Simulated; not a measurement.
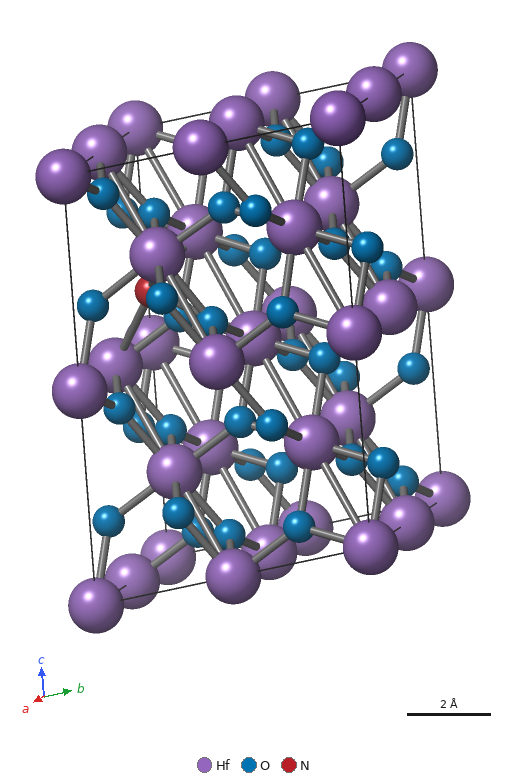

*The input geometry (ball-and-stick view of the cell of the calculation, seen slightly off an axis). An atom can appear more than once, as a periodic image.*

## Geometry relaxation of Hf₁₆NO₃₂ (part 1 of 4)

Hf₁₆NO₃₂ (defect cell, 49 atoms in the cell), computed with DFT PBE, scalar-relativistic, plane waves, PAW, spin-polarised.

The structure derives from a Materials Project entry.

The program's output:
```
settings of this run that can trade accuracy for cost: output.eigenvalues: false. Do not mix this run's numbers with those of runs without the same settings; the input reference describes each key
Engine: dft, aarch64-unknown-linux-gnu
Pseudopotentials: kind: paw
Pseudopotential: Hf, paw, valence charge 26, recommended cutoff 420 eV (normal), Hf.paw
Pseudopotential: O, paw, valence charge 6, recommended cutoff 420 eV (normal), O.paw
Pseudopotential: N, paw, valence charge 5, recommended cutoff 420 eV (normal), N.paw
Functional definition: PBE
  parameter kappa = 0.804
  parameter beta = 0.06672455060314922
  exchange = pbe_x(kappa = kappa, mu = beta*pi^2/3)
  correlation = pbe_c(beta = beta)
Crystal: 49 atoms, lattice volume = 594.158 Å³
Basis set: ecut = 420 eV, 11539 PW (Γ), exchange–correlation on 108×108×160 points (8 copies of the dense FFT grid, shifted against one another)
Bands: 370, of which v1, the nominal top of the filled ones, is band 307 counted from 1 (306 counted from 0)
Symmetry: 1 space group operations
Space group: P1 (ITA 1), of the structure as read, at distance tolerance 8.4e-5 Å
Magnetic group: BNS 1.1 (UNI 1), of the structure as read, at distance tolerance 8.4e-5 Å
k-points: 4
Non-local potential: Hf, projectors of the file, l = 0: 3, l = 1: 2, l = 2: 2, l = 3: 3
Non-local potential: O, projectors of the file, l = 0: 2, l = 1: 2, l = 2: 1
Non-local potential: N, projectors of the file, l = 0: 2, l = 1: 2, l = 2: 1
PAW form: soft (Blöchl's): semilocal exchange-correlation on the pseudo side does not see the compensation charge
PAW one-centre angular grid: Hf, 590 points (default); XC on 64 Gauss nodes
PAW one-centre angular grid: O, 110 points (default); XC on 64 Gauss nodes
PAW one-centre angular grid: N, 110 points (default); XC on 64 Gauss nodes
Initial density: superposition of atomic densities (chi_scale 0.1, normalization cell, long waves kept (reshape's long-wave potential 0.11 eV rms))
Starting moments: Σ|m| = 2.5 μB on 5 of 49 sites
Initial wavefunctions: pseudopotential atomic-orbital guess
Functional: x = pbe(κ = 0.804, μ = 0.2195149727645171), c = pbe(β = 0.06672455060314922)
SCF iter   1: F=—  HF=-270168.170019 eV  |F-HF|=—  |Δ(HF+E_count)|=         —  Δρ=4.67e-2 (↑4.67e-2 ↓4.17e-2)  dr2=4.63e1  dr2_m=4.20e-1  M=0.568 μB ∫|m|=0.989 μB  β_m=0.30  ethr=3.10e-3  ⟨swp⟩=5.0  Hψ=8706  notcnv=0  defer=117
Mixer restart at iter 1: flushing history
preconditioner: auto → Resta (q_TF=auto, 2.743 Å⁻¹)  ε∞=4.8  [insulator: Δε(μ)=0.060 eV  Ē_g=18.751 eV  σ=0.050 eV  W_gap=0.61  n_scr=206 (ndim 8)  ℏωp=36.7 eV  f_vac=0.004  D(μ)=8.26/eV (n_scr^D=34)  ε∞_Penn≈4.8]
spin=Collinear: Resta preconditioning applied to the charge; magnetization (m = ρ↑ − ρ↓) channel mixes plain (no charge-response kernel on spin).
SCF iter   2: F=—  HF=-270158.948560 eV  |F-HF|=—  |Δ(HF+E_count)|=    9.22e0  Δρ=2.88e-2 (↑2.88e-2 ↓2.81e-2)  dr2=1.75e1  dr2_m=2.51e-1  M=0.998 μB ∫|m|=1.163 μB  β_m=0.49  ethr=3.10e-3  ⟨swp⟩=3.0  Hψ=5803  notcnv=0  defer=440
SCF iter   3: F=—  HF=-270158.708261 eV  |F-HF|=—  |Δ(HF+E_count)|=   2.40e-1  Δρ=1.27e-2 (↑1.19e-2 ↓1.27e-2)  dr2=3.30e0  dr2_m=6.97e-2  M=1.000 μB ∫|m|=1.109 μB  β_m=0.60  ethr=2.86e-3  ⟨swp⟩=2.9  Hψ=5623  notcnv=0  defer=440
SCF iter   4: F=—  HF=-270159.726454 eV  |F-HF|=—  |Δ(HF+E_count)|=    1.02e0  Δρ=4.72e-3 (↑4.72e-3 ↓4.44e-3)  dr2=4.04e-1  dr2_m=8.76e-3  M=1.000 μB ∫|m|=1.078 μB  β_m=0.64  ethr=5.38e-4  ⟨swp⟩=3.0  Hψ=5513  notcnv=0  defer=440
SCF iter   5: F=—  HF=-270159.775534 eV  |F-HF|=—  |Δ(HF+E_count)|=   4.91e-2  Δρ=1.99e-3 (↑1.89e-3 ↓1.99e-3)  dr2=7.93e-2  dr2_m=1.91e-3  M=1.000 μB ∫|m|=1.074 μB  β_m=0.77  ethr=6.59e-5  ⟨swp⟩=2.0  Hψ=5165  notcnv=0  defer=443
SCF iter   6: F=—  HF=-270159.802130 eV  |F-HF|=—  |Δ(HF+E_count)|=         —  Δρ=5.10e-4 (↑5.10e-4 ↓4.99e-4)  dr2=5.20e-3  dr2_m=1.31e-4  M=1.000 μB ∫|m|=1.082 μB  β_m=0.77  ethr=1.29e-5  ⟨swp⟩=2.0  Hψ=5453  notcnv=0  defer=443
SCF iter   7: F=—  HF=-270159.806004 eV  |F-HF|=—  |Δ(HF+E_count)|=   3.87e-3  Δρ=3.30e-4 (↑3.30e-4 ↓3.24e-4)  dr2=2.07e-3  dr2_m=4.16e-5  M=1.000 μB ∫|m|=1.083 μB  β_m=0.69  ethr=8.48e-7  ⟨swp⟩=3.0  Hψ=5468  notcnv=0  defer=443
SCF iter   8: F=—  HF=-270159.805935 eV  |F-HF|=—  |Δ(HF+E_count)|=   6.91e-5  Δρ=1.85e-4 (↑1.83e-4 ↓1.85e-4)  dr2=6.74e-4  dr2_m=2.66e-5  M=1.000 μB ∫|m|=1.084 μB  β_m=0.79  ethr=3.38e-7  ⟨swp⟩=3.0  Hψ=5460  notcnv=0  defer=443
SCF iter   9: F=—  HF=-270159.806752 eV  |F-HF|=—  |Δ(HF+E_count)|=   8.17e-4  Δρ=7.72e-5 (↑7.72e-5 ↓7.36e-5)  dr2=1.03e-4  dr2_m=4.73e-6  M=1.000 μB ∫|m|=1.085 μB  β_m=0.73  ethr=1.10e-7  ⟨swp⟩=2.0  Hψ=5388  notcnv=0  defer=443
SCF iter  10: F=-270159.806779 eV  HF=-270159.806780 eV  |F-HF|=9.56e-7  |Δ(HF+E_count)|=   2.81e-5  Δρ=3.28e-5 (↑3.28e-5 ↓2.74e-5)  dr2=1.40e-5  dr2_m=7.58e-7  M=1.000 μB ∫|m|=1.086 μB  ethr=1.02e-8  ⟨swp⟩=2.1  Hψ=10069  notcnv=0
SCF 1 converged in 10 iterations: F = -270159.806779 eV  dr2 = 1.40e-5
  greatest PAW one-centre occupation: 0.999 electrons in one spin orbital (limit 2), on the Hf atom at site 9 (counted from 0), in its partial waves of l = 0
relax step   1: F+E_penalty+E_count = -270159.80677932 eV  Δ(F+E_penalty+E_count) = +0.000e0 eV  max|allowed force component| = 5.032e0 eV/Å  Δτ_max = 0.0000 Å  (10 SCF iters, dr2 threshold 6.25e-5 eV, accepted)
Initial density: handed on by an earlier stage of this run
Starting moments: Σ|m| = 2.5 μB on 5 of 49 sites; this step starts from the density that it was given
Initial wavefunctions: those handed on with the density
iter 1 solved again at ethr=8.26e-5 eV; its pass at ethr=3.10e-3 eV (dr2=5.07e-1 eV) is discarded
SCF iter   1: F=—  HF=-270161.635091 eV  |F-HF|=—  |Δ(HF+E_count)|=         —  Δρ=1.06e-2 (↑8.49e-3 ↓1.06e-2)  dr2=5.03e-1  dr2_m=1.14e-1  M=1.000 μB ∫|m|=1.144 μB  β_m=0.30  ethr=8.26e-5  ⟨swp⟩=1.0  Hψ=9811  notcnv=0  defer=441
preconditioner: auto → Resta (q_TF=auto, 2.743 Å⁻¹)  ε∞=5.2  [insulator: Δε(μ)=1.108 eV  Ē_g=17.834 eV  σ=0.050 eV  W_gap=1.00  n_scr=206 (ndim 8)  ℏωp=36.7 eV  f_vac=0.084  D(μ)=0.00/eV (n_scr^D=0)  ε∞_Penn≈5.2]
spin=Collinear: Resta preconditioning applied to the charge; magnetization (m = ρ↑ − ρ↓) channel mixes plain (no charge-response kernel on spin).
SCF iter   2: F=—  HF=-270161.716264 eV  |F-HF|=—  |Δ(HF+E_count)|=   8.12e-2  Δρ=7.60e-3 (↑6.00e-3 ↓7.60e-3)  dr2=2.31e-1  dr2_m=6.31e-2  M=1.000 μB ∫|m|=1.131 μB  β_m=0.63  ethr=8.21e-5  ⟨swp⟩=2.0  Hψ=4710  notcnv=0  defer=442
SCF iter   3: F=—  HF=-270161.824329 eV  |F-HF|=—  |Δ(HF+E_count)|=   1.08e-1  Δρ=1.20e-3 (↑1.03e-3 ↓1.20e-3)  dr2=1.68e-2  dr2_m=1.60e-3  M=1.000 μB ∫|m|=1.102 μB  β_m=0.62  ethr=3.77e-5  ⟨swp⟩=2.0  Hψ=5126  notcnv=0  defer=442
SCF iter   4: F=—  HF=-270161.825542 eV  |F-HF|=—  |Δ(HF+E_count)|=   1.21e-3  Δρ=3.56e-4 (↑3.56e-4 ↓3.39e-4)  dr2=2.61e-3  dr2_m=1.63e-4  M=1.000 μB ∫|m|=1.098 μB  β_m=0.76  ethr=2.74e-6  ⟨swp⟩=2.0  Hψ=5088  notcnv=0  defer=442
SCF iter   5: F=—  HF=-270161.825591 eV  |F-HF|=—  |Δ(HF+E_count)|=   4.92e-5  Δρ=1.22e-4 (↑1.22e-4 ↓1.17e-4)  dr2=2.85e-4  dr2_m=1.56e-5  M=1.000 μB ∫|m|=1.095 μB  β_m=0.78  ethr=4.26e-7  ⟨swp⟩=2.0  Hψ=5308  notcnv=0  defer=442
SCF iter   6: F=—  HF=-270161.825623 eV  |F-HF|=—  |Δ(HF+E_count)|=   3.19e-5  Δρ=5.15e-5 (↑5.01e-5 ↓5.15e-5)  dr2=4.37e-5  dr2_m=2.35e-6  M=1.000 μB ∫|m|=1.094 μB  β_m=0.75  ethr=4.65e-8  ⟨swp⟩=2.0  Hψ=5384  notcnv=0  defer=442
SCF iter   7: F=-270161.825651 eV  HF=-270161.825678 eV  |F-HF|=2.77e-5  |Δ(HF+E_count)|=   5.51e-5  Δρ=2.98e-5 (↑2.98e-5 ↓2.77e-5)  dr2=3.28e-5  dr2_m=5.18e-7  M=1.000 μB ∫|m|=1.094 μB  ethr=7.14e-9  ⟨swp⟩=2.0  Hψ=9433  notcnv=0
SCF 2 converged in 7 iterations: F = -270161.825651 eV  dr2 = 3.28e-5
[... from here on the iterations of each SCF are left out, up to the last one ...]
relax step   2: F+E_penalty+E_count = -270161.82565069 eV  Δ(F+E_penalty+E_count) = -2.019e0 eV  max|allowed force component| = 2.851e0 eV/Å  Δτ_max = 0.1998 Å  (7 SCF iters, dr2 threshold 1.00e-4 eV, accepted)
preconditioner: auto → Resta (q_TF=auto, 2.743 Å⁻¹)  ε∞=5.2  [insulator: Δε(μ)=0.901 eV  Ē_g=17.861 eV  σ=0.050 eV  W_gap=1.00  n_scr=206 (ndim 8)  ℏωp=36.7 eV  f_vac=0.084  D(μ)=0.00/eV (n_scr^D=0)  ε∞_Penn≈5.2]
spin=Collinear: Resta preconditioning applied to the charge; magnetization (m = ρ↑ − ρ↓) channel mixes plain (no charge-response kernel on spin).
SCF 3 converged in 7 iterations: F = -270162.750374 eV  dr2 = 1.45e-5
relax step   3: F+E_penalty+E_count = -270162.75037450 eV  Δ(F+E_penalty+E_count) = -9.247e-1 eV  max|allowed force component| = 2.629e0 eV/Å  Δτ_max = 0.2000 Å  (7 SCF iters, dr2 threshold 1.00e-4 eV, accepted)
preconditioner: auto → Resta (q_TF=auto, 2.743 Å⁻¹)  ε∞=5.2  [insulator: Δε(μ)=0.954 eV  Ē_g=17.888 eV  σ=0.050 eV  W_gap=1.00  n_scr=206 (ndim 8)  ℏωp=36.7 eV  f_vac=0.083  D(μ)=0.00/eV (n_scr^D=0)  ε∞_Penn≈5.2]
spin=Collinear: Resta preconditioning applied to the charge; magnetization (m = ρ↑ − ρ↓) channel mixes plain (no charge-response kernel on spin).
SCF 4 converged in 6 iterations: F = -270163.401034 eV  dr2 = 3.19e-5
relax step   4: F+E_penalty+E_count = -270163.40103375 eV  Δ(F+E_penalty+E_count) = -6.507e-1 eV  max|allowed force component| = 1.619e0 eV/Å  Δτ_max = 0.1949 Å  (6 SCF iters, dr2 threshold 1.00e-4 eV, accepted)
preconditioner: auto → Resta (q_TF=auto, 2.743 Å⁻¹)  ε∞=5.2  [insulator: Δε(μ)=0.900 eV  Ē_g=17.914 eV  σ=0.050 eV  W_gap=1.00  n_scr=206 (ndim 8)  ℏωp=36.7 eV  f_vac=0.082  D(μ)=0.00/eV (n_scr^D=0)  ε∞_Penn≈5.2]
spin=Collinear: Resta preconditioning applied to the charge; magnetization (m = ρ↑ − ρ↓) channel mixes plain (no charge-response kernel on spin).
SCF 5 converged in 6 iterations: F = -270163.715167 eV  dr2 = 1.80e-5
relax step   5: F+E_penalty+E_count = -270163.71516653 eV  Δ(F+E_penalty+E_count) = -3.141e-1 eV  max|allowed force component| = 6.778e-1 eV/Å  Δτ_max = 0.2000 Å  (6 SCF iters, dr2 threshold 1.00e-4 eV, accepted)
preconditioner: auto → Resta (q_TF=auto, 2.743 Å⁻¹)  ε∞=5.2  [insulator: Δε(μ)=0.807 eV  Ē_g=17.920 eV  σ=0.050 eV  W_gap=1.00  n_scr=206 (ndim 8)  ℏωp=36.7 eV  f_vac=0.081  D(μ)=0.00/eV (n_scr^D=0)  ε∞_Penn≈5.2]
spin=Collinear: Resta preconditioning applied to the charge; magnetization (m = ρ↑ − ρ↓) channel mixes plain (no charge-response kernel on spin).
SCF 6 converged in 6 iterations: F = -270163.873249 eV  dr2 = 3.54e-5
relax step   6: F+E_penalty+E_count = -270163.87324938 eV  Δ(F+E_penalty+E_count) = -1.581e-1 eV  max|allowed force component| = 4.967e-1 eV/Å  Δτ_max = 0.1967 Å  (6 SCF iters, dr2 threshold 8.05e-5 eV, accepted)
preconditioner: auto → Resta (q_TF=auto, 2.743 Å⁻¹)  ε∞=5.2  [insulator: Δε(μ)=0.617 eV  Ē_g=17.923 eV  σ=0.050 eV  W_gap=1.00  n_scr=206 (ndim 8)  ℏωp=36.7 eV  f_vac=0.082  D(μ)=0.00/eV (n_scr^D=0)  ε∞_Penn≈5.2]
spin=Collinear: Resta preconditioning applied to the charge; magnetization (m = ρ↑ − ρ↓) channel mixes plain (no charge-response kernel on spin).
SCF 7 converged in 7 iterations: F = -270163.967044 eV  dr2 = 1.08e-5
relax step   7: F+E_penalty+E_count = -270163.96704354 eV  Δ(F+E_penalty+E_count) = -9.379e-2 eV  max|allowed force component| = 5.379e-1 eV/Å  Δτ_max = 0.2000 Å  (7 SCF iters, dr2 threshold 4.32e-5 eV, accepted)
preconditioner: auto → Resta (q_TF=auto, 2.743 Å⁻¹)  ε∞=5.2  [insulator: Δε(μ)=0.673 eV  Ē_g=17.921 eV  σ=0.050 eV  W_gap=1.00  n_scr=206 (ndim 8)  ℏωp=36.7 eV  f_vac=0.081  D(μ)=0.00/eV (n_scr^D=0)  ε∞_Penn≈5.2]
spin=Collinear: Resta preconditioning applied to the charge; magnetization (m = ρ↑ − ρ↓) channel mixes plain (no charge-response kernel on spin).
SCF 8 converged in 5 iterations: F = -270163.993806 eV  dr2 = 1.27e-5
relax step   8: F+E_penalty+E_count = -270163.99380593 eV  Δ(F+E_penalty+E_count) = -2.676e-2 eV  max|allowed force component| = 2.152e-1 eV/Å  Δτ_max = 0.0551 Å  (5 SCF iters, dr2 threshold 1.00e-4 eV, accepted)
preconditioner: auto → Resta (q_TF=auto, 2.743 Å⁻¹)  ε∞=5.2  [insulator: Δε(μ)=0.704 eV  Ē_g=17.926 eV  σ=0.050 eV  W_gap=1.00  n_scr=206 (ndim 8)  ℏωp=36.7 eV  f_vac=0.082  D(μ)=0.00/eV (n_scr^D=0)  ε∞_Penn≈5.2]
spin=Collinear: Resta preconditioning applied to the charge; magnetization (m = ρ↑ − ρ↓) channel mixes plain (no charge-response kernel on spin).
SCF 9 converged in 6 iterations: F = -270164.002810 eV  dr2 = 3.68e-6
relax step   9: F+E_penalty+E_count = -270164.00281028 eV  Δ(F+E_penalty+E_count) = -9.004e-3 eV  max|allowed force component| = 7.634e-2 eV/Å  Δτ_max = 0.0504 Å  (6 SCF iters, dr2 threshold 7.41e-6 eV, accepted)
SCF iter   1: F=—  HF=-270164.002368 eV  |F-HF|=—  |Δ(HF+E_count)|=         —  Δρ=7.02e-4 (↑6.78e-4 ↓7.02e-4)  dr2=3.56e-3  dr2_m=7.67e-4  M=1.000 μB ∫|m|=1.085 μB  β_m=0.65  ethr=1.12e-5  ⟨swp⟩=2.0  Hψ=5479  notcnv=0  defer=441
preconditioner: auto → Resta (q_TF=auto, 2.743 Å⁻¹)  ε∞=5.2  [insulator: Δε(μ)=0.702 eV  Ē_g=17.924 eV  σ=0.050 eV  W_gap=1.00  n_scr=206 (ndim 8)  ℏωp=36.7 eV  f_vac=0.082  D(μ)=0.00/eV (n_scr^D=0)  ε∞_Penn≈5.2]
spin=Collinear: Resta preconditioning applied to the charge; magnetization (m = ρ↑ − ρ↓) channel mixes plain (no charge-response kernel on spin).
SCF iter   2: F=—  HF=-270164.003688 eV  |F-HF|=—  |Δ(HF+E_count)|=   1.32e-3  Δρ=2.73e-4 (↑2.72e-4 ↓2.73e-4)  dr2=5.58e-4  dr2_m=1.31e-4  M=1.000 μB ∫|m|=1.084 μB  β_m=0.65  ethr=5.81e-7  ⟨swp⟩=2.0  Hψ=5426  notcnv=0  defer=441
SCF iter   3: F=—  HF=-270164.003847 eV  |F-HF|=—  |Δ(HF+E_count)|=   1.59e-4  Δρ=6.63e-5 (↑6.40e-5 ↓6.63e-5)  dr2=6.60e-5  dr2_m=3.08e-6  M=1.000 μB ∫|m|=1.084 μB  β_m=0.68  ethr=9.10e-8  ⟨swp⟩=2.0  Hψ=4939  notcnv=0  defer=441
SCF iter   4: F=—  HF=-270164.003850 eV  |F-HF|=—  |Δ(HF+E_count)|=   2.89e-6  Δρ=2.84e-5 (↑2.72e-5 ↓2.84e-5)  dr2=1.56e-5  dr2_m=2.35e-7  M=1.000 μB ∫|m|=1.084 μB  β_m=0.67  ethr=1.08e-8  ⟨swp⟩=2.0  Hψ=5412  notcnv=0  defer=441
SCF iter   5: F=—  HF=-270164.003849 eV  |F-HF|=—  |Δ(HF+E_count)|=   4.90e-7  Δρ=9.72e-6 (↑8.85e-6 ↓9.72e-6)  dr2=1.78e-6  dr2_m=5.25e-8  M=1.000 μB ∫|m|=1.084 μB  β_m=0.77  ethr=2.55e-9  ⟨swp⟩=2.0  Hψ=5404  notcnv=0  defer=441
SCF iter   6: F=—  HF=-270164.003850 eV  |F-HF|=—  |Δ(HF+E_count)|=   8.56e-7  Δρ=4.90e-6 (↑4.81e-6 ↓4.90e-6)  dr2=4.62e-7  dr2_m=6.64e-9  M=1.000 μB ∫|m|=1.084 μB  β_m=0.68  ethr=2.91e-10  ⟨swp⟩=2.0  Hψ=5404  notcnv=0  defer=441
SCF iter   7: F=-270164.003850 eV  HF=-270164.003850 eV  |F-HF|=2.58e-8  |Δ(HF+E_count)|=   3.86e-8  Δρ=1.34e-6 (↑1.26e-6 ↓1.34e-6)  dr2=3.56e-8  dr2_m=1.03e-9  M=1.000 μB ∫|m|=1.084 μB  ethr=1.63e-11  ⟨swp⟩=3.0  Hψ=9789  notcnv=0
SCF 10 converged in 7 iterations: F = -270164.003850 eV  dr2 = 3.56e-8
relax step  10: F+E_penalty+E_count = -270164.00384986 eV  Δ(F+E_penalty+E_count) = -1.040e-3 eV  max|allowed force component| = 3.019e-2 eV/Å  Δτ_max = 0.0127 Å  (7 SCF iters, accepted)
```

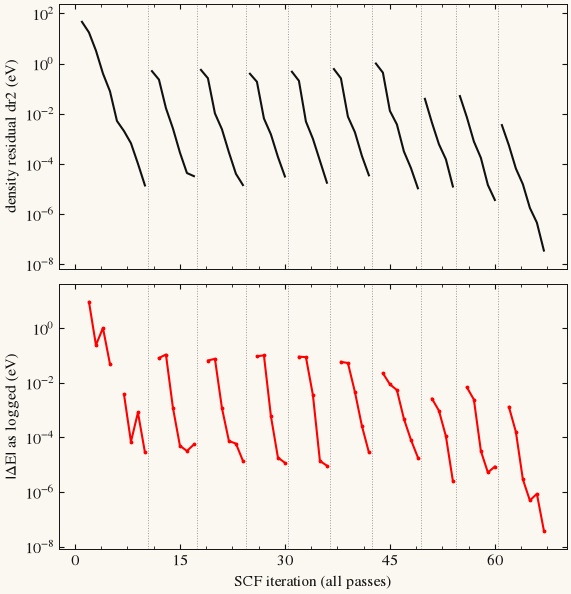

*Convergence of the self-consistent field: density residual dr2 and size of the energy change against the SCF iteration. The dotted lines part the SCF passes of the relaxation: geometry steps, rejected trials and re-solves on a re-selected basis.*

The 10 passes take 5 to 10 iterations each, 67 in all.

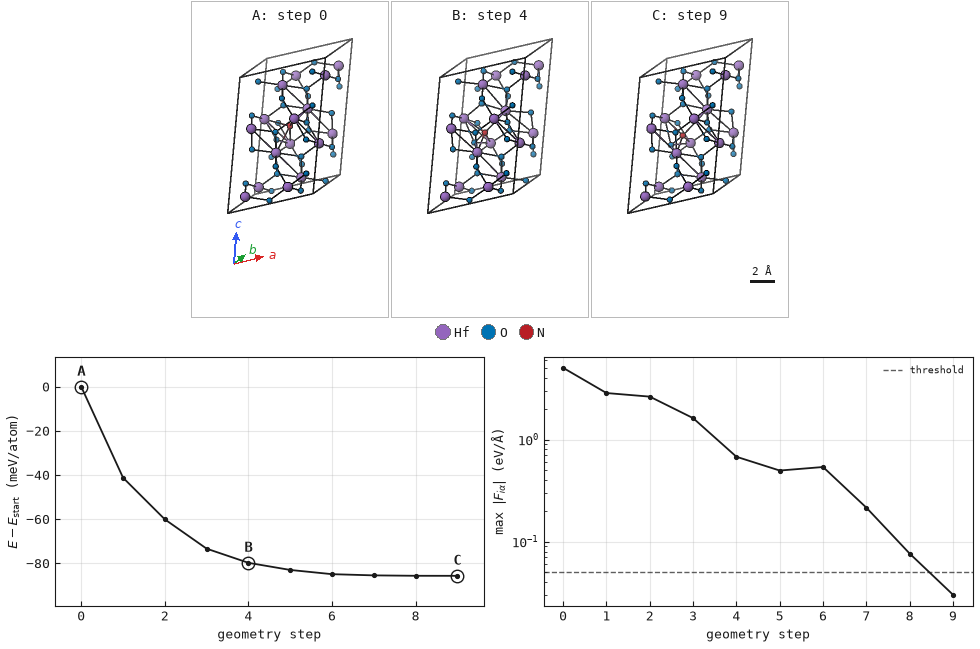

*Frames of the relaxation (ball-and-stick view of the cell of the calculation (origin shifted), seen slightly off an axis) above the curves, on which the letters mark them (the first geometry is step 0 here and step 1 in the log).*

Time and hardware: the run behind this (49 atoms in its input) took 14 min on 4 threads of Arm Neoverse N1, with a peak memory of 4.2 GiB. Command: `dft run input.yaml --threads 4 --pin off --max-ram 10240MiB --backend cpu --events-out ev --progress --plain --runs-dir out`. The host was shared, so the time is rough. The program was a development build.
